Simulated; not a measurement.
Single-point calculation of TaO2

TaO2 (P4₂/mnm, 6 atoms in the cell), computed with DFT r2SCAN, scalar-relativistic, plane waves, PAW, no spin polarisation.

The structure derives from a Materials Project entry. It belongs to a series of runs on one base structure; here: functional: r2SCAN. Figures and captions count atoms from 1; the log counts them from 0 in places.

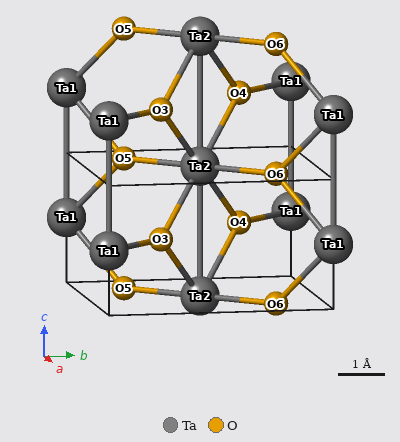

*The input geometry (ball-and-stick view of the cell of the calculation, repeated 1 × 1 × 2, seen slightly off an axis; atoms are numbered from 1 in the order of the input).*

Near neighbours in the crystal (not all of them lie inside the picture): Ta has 6 O at 2.02 to 2.09 Å and 2 Ta at 2.88 Å; O has 3 Ta at 2.02 to 2.09 Å.

**The input**
```yaml
crystal:
  lattice:
    - [5.007146, 0.0, 0.0]
    - [0.0, 5.007146, 0.0]
    - [0.0, 0.0, 2.876101]
  atoms:
    - { symbol: Ta, position: [0.0, 0.0, 0.5] }
    - { symbol: Ta, position: [0.5, 0.5, 0.0] }
    - { symbol: O, position: [0.714724, 0.285276, 0.5] }
    - { symbol: O, position: [0.285276, 0.714724, 0.5] }
    - { symbol: O, position: [0.214724, 0.214724, 0.0] }
    - { symbol: O, position: [0.785276, 0.785276, 0.0] }
basis:
  ecutwfc: 500
kpoints:
  mp_grid: { grid: [8, 8, 12] }
hamiltonian:
  xc: r2scan
scf:
  occupations: { method: gaussian, width: 0.1 }
output:
  forces: true
  stress: true
  eigenvalues: true
```

Launched with:
```bash
dft run input.yaml --threads 1 --pin off --max-ram 2560MiB --backend cpu --events-out ev --progress --plain --runs-dir out
```

**The program's output**
```
Engine: dft, aarch64-unknown-linux-gnu
Pseudopotentials: kind: paw
Pseudopotential: Ta, paw, valence charge 13, recommended cutoff 500 eV (meta_gga), Ta.paw
Pseudopotential: O, paw, valence charge 6, recommended cutoff 500 eV (meta_gga), O.paw
Functional definition: r2SCAN
  parameter k0 = 0.174
  parameter k1 = 0.065
  parameter a1 = 4.9479
  exchange = r2scan_x(k0 = k0, k1 = k1, a1 = a1)
  correlation = r2scan_c
Crystal: 6 atoms, lattice volume = 72.108 Å³
Basis set: ecut = 500 eV, 1815 PW (Γ), exchange–correlation on 160×160×96 points (64 copies of the dense FFT grid, shifted against one another)
Bands: 31, of which v1, the nominal top of the filled ones, is band 25 counted from 1 (24 counted from 0)
Symmetry: 16 space group operations
Space group: P42/mnm (ITA 136), of the structure as read, at distance tolerance 4.2e-5 Å
k-points: 105 of 768
Non-local potential: Ta, projectors of the file, l = 0: 3, l = 1: 2, l = 2: 2, l = 3: 1
Non-local potential: O, projectors of the file, l = 0: 2, l = 1: 2, l = 2: 1
PAW form: soft (Blöchl's): semilocal exchange-correlation on the pseudo side does not see the compensation charge
PAW frozen core: Ta, regenerated for the run's functional (the file was generated under x = pbe(κ = 0.804, μ = 0.2195149727645171), c = pbe(β = 0.06672455060314922))
PAW frozen core: O, regenerated for the run's functional (the file was generated under x = pbe(κ = 0.804, μ = 0.2195149727645171), c = pbe(β = 0.06672455060314922))
PAW one-centre angular grid: Ta, 590 points (default); XC on 160 Gauss nodes
PAW one-centre angular grid: O, 302 points (default); XC on 160 Gauss nodes
Initial density: superposition of atomic densities (neutral atoms: chi_scale 0, normalization atom), corrected by the library's trained network
Initial wavefunctions: pseudopotential atomic-orbital guess
Functional: x = r2scan, c = r2scan; τ floored in thin density (d = 2e-4 eV/Å³)
SCF iter   1: F=—  HF=-22169.292209 eV  |F-HF|=—  |Δ(HF+E_count)|=         —  Δρ=1.31e-2  dr2=1.21e-1  dr2_τ=3.47e-1  ethr=1.77e-3  ⟨swp⟩=5.6  Hψ=13946  notcnv=0  defer=6
preconditioner: auto → LDOS  [metal: Δε(μ)=0.015 eV  Ē_g=12.080 eV  σ=0.100 eV  W_gap=0.08  n_scr=22 (ndim 8)  ℏωp=25.5 eV  f_vac=0.046  D(μ)=1.75/eV (n_scr^D=8)  β→1.0]
SCF iter   2: F=—  HF=-22169.399968 eV  |F-HF|=—  |Δ(HF+E_count)|=   1.08e-1  Δρ=9.98e-3  dr2=4.51e-2  dr2_τ=1.13e-2  ethr=2.43e-4  ⟨swp⟩=2.0  Hψ=6399  notcnv=0  defer=111
SCF iter   3: F=—  HF=-22169.390735 eV  |F-HF|=—  |Δ(HF+E_count)|=   9.23e-3  Δρ=2.98e-3  dr2=6.15e-3  dr2_τ=5.03e-4  ethr=9.02e-5  ⟨swp⟩=2.0  Hψ=5409  notcnv=0  defer=111
SCF iter   4: F=—  HF=-22169.389474 eV  |F-HF|=—  |Δ(HF+E_count)|=   1.26e-3  Δρ=5.25e-4  dr2=1.87e-4  dr2_τ=8.39e-6  ethr=1.23e-5  ⟨swp⟩=2.0  Hψ=4525  notcnv=0  defer=111
SCF iter   5: F=—  HF=-22169.389464 eV  |F-HF|=—  |Δ(HF+E_count)|=   1.02e-5  Δρ=5.95e-5  dr2=1.25e-6  dr2_τ=2.61e-7  ethr=3.73e-7  ⟨swp⟩=2.0  Hψ=4988  notcnv=0  defer=111
SCF iter   6: F=—  HF=-22169.389467 eV  |F-HF|=—  |Δ(HF+E_count)|=   3.25e-6  Δρ=1.22e-5  dr2=8.16e-8  dr2_τ=7.02e-9  ethr=2.00e-10  ⟨swp⟩=10.7  Hψ=16546  notcnv=0
SCF iter   7: F=-22169.389467 eV  HF=-22169.389467 eV  |F-HF|=1.88e-9  |Δ(HF+E_count)|=   1.18e-8  Δρ=2.31e-6  dr2=3.15e-9  dr2_τ=3.23e-10  ethr=1.63e-10  ⟨swp⟩=3.0  Hψ=12148  notcnv=0
SCF 1 converged in 7 iterations: F = -22169.389467 eV  dr2 = 3.15e-9
  greatest PAW one-centre occupation: 0.998 electrons in one spin orbital (limit 2), on the Ta atom at site 1 (counted from 0), in its partial waves of l = 0
```

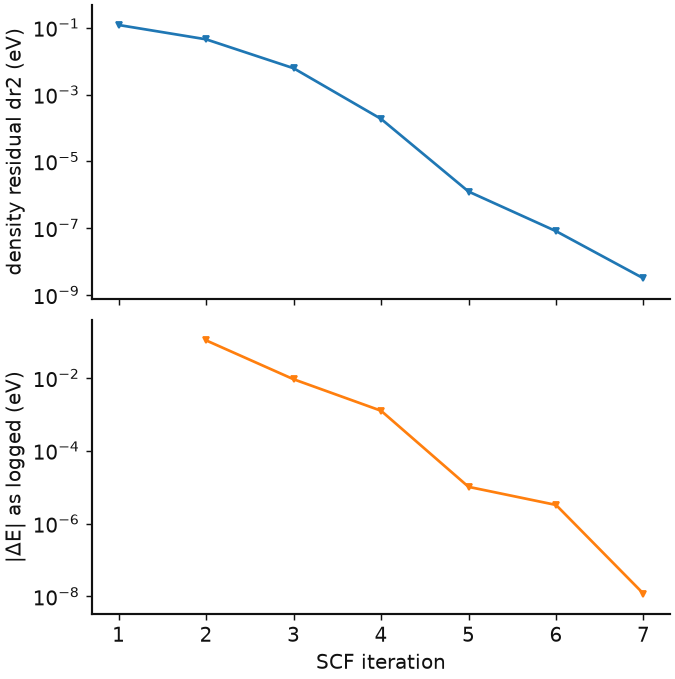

*Convergence of the self-consistent field: density residual dr2 and size of the energy change against the SCF iteration.*

The residual falls at every step.

```
SCF converged after 7 iterations
Free energy (F): -22169.389467 eV
Harris-Foulkes:  -22169.389467 eV  (|F-HF|=1.88e-9)
Internal energy: -22169.380916 eV  (E = F + TS)
E sigma→0 (E₀):  -22169.385192 eV
Entropy (-TS):   -0.008551 eV (-1.425 meV/atom)
Fermi energy:    13.308628 eV
--- Per-component energies (eV) ---
  E_band       = -400.625483
  E_kinetic    = 1435.845603
  E_local      = -2878.875978  (includes V_loc(G=0)·N_el)
  E_nonlocal   = 217.407999
  E_hartree    = 1014.224182
  E_xc         = -701.005210
  E_vxc        = -863.882582  (∫ρ·V_xc dr)
  E_paw        = -17485.948977  (= ΣΔE_a)
  E_vpaw       = -388.577391  (= ΣTr[D̂ρ^β])
  E_aug_tail   = 0.004328  (compensation charges beyond the density's cutoff)
  E_vtau       = 49.004762  (kinetic-family band-sum trace: ∫τ·v_τ [+ j·A + Jᵃ·Aᵃ] dr)
  E_ewald      = -3769.392539
  E_core_change = -1.640324  (= ΣΔE_core)
  E_smearing   = -0.008551  (= −TS)
  E_closure    = -0.000000  (closes the sum)
  Σ components = -22169.389467   (vs F -22169.389467, Δ=0.00e0)
--- Forces (eV/Å), atoms counted from 1 ---
  atom   1  Ta     0.00000000    -0.00000000     0.00000000
  atom   2  Ta     0.00000000     0.00000000     0.00000000
  atom   3  O      0.02841372    -0.02841372     0.00000000
  atom   4  O     -0.02841372     0.02841372     0.00000000
  atom   5  O      0.02841372     0.02841372     0.00000000
  atom   6  O     -0.02841372    -0.02841372     0.00000000
  max |Σ_I F_I| component: 6.94e-18 eV/Å
--- Stress (GPa, compression-positive) ---
       -6.799644       0.000000       0.000000
        0.000000      -6.799644       0.000000
        0.000000       0.000000      -6.854552
  P = ⅓ Tr σ = -6.8179 GPa (-68.179 kbar)
--- Band table (eV; the first three rows and the last of 105) ---
  k-point 0: bands = ["-58.5308", "-58.5258", "-24.6285", "-24.6285", "-24.3111", "-24.3111", "-23.9583", "-23.9310", "-9.1501", "-8.3306", "-7.3780", "-7.3780", "3.5604", "4.0035", "4.8647", "6.9109", "6.9109", "7.2811", "7.2811", "8.5145", "8.9729", "8.9729", "9.2476", "9.7801", "11.3746", "11.7529", "13.8214", "15.0894", "15.0894", "16.4440", "17.2315"]
  k-point 1: bands = ["-58.5272", "-58.5224", "-24.6209", "-24.6209", "-24.3009", "-24.3009", "-24.0222", "-23.9964", "-9.0710", "-8.2766", "-7.4129", "-7.4129", "3.7191", "4.1219", "4.9530", "6.5091", "6.5091", "7.6445", "7.6445", "8.1810", "8.8808", "8.8808", "8.8980", "9.7506", "11.6623", "12.0198", "13.8065", "14.9389", "14.9389", "16.7739", "17.3758"]
  k-point 2: bands = ["-58.5174", "-58.5130", "-24.6004", "-24.6004", "-24.2726", "-24.2726", "-24.1933", "-24.1716", "-8.8529", "-8.1329", "-7.5094", "-7.5094", "4.1510", "4.4352", "5.2140", "6.0467", "6.0467", "7.4294", "7.9998", "7.9998", "8.1078", "8.5943", "8.5943", "9.6362", "12.3853", "12.7330", "13.7905", "14.6804", "14.6804", "17.1024", "17.5989"]
  k-point 104: bands = ["-58.4756", "-58.4756", "-24.8463", "-24.8463", "-24.5207", "-24.5207", "-24.1497", "-24.1497", "-7.9690", "-7.9690", "-7.6953", "-7.6953", "5.1661", "5.1661", "5.3583", "5.3583", "6.0857", "6.0857", "6.3333", "6.3333", "8.3474", "8.3474", "9.0777", "9.0777", "13.9820", "13.9820", "14.4957", "14.4957", "17.3673", "17.3673", "19.4839"]
```

**Results in brief**

| quantity | value |
| --- | --- |
| outcome | converged |
| space group (tolerance 0.01 Å) | P4₂/mnm (136) |
| electrons treated | 50 |
| free energy | −22169.3895 eV |
| Fermi energy | 13.309 eV |
| gap on the k-point mesh | none (metallic) |
| pressure | −6.82 GPa |
| largest force (length of the vector) | 0.040 eV/Å |
| hardware | 1 thread of Arm Neoverse V1, 24 GiB of memory available, shared host |
| wall time | 37 s |
| peak memory | 0.64 GiB |

**Notes**

Spin–orbit coupling is left out, which matters for Ta. The cell is under a tension of 6.8 GPa at this level, so it is not at its equilibrium volume.
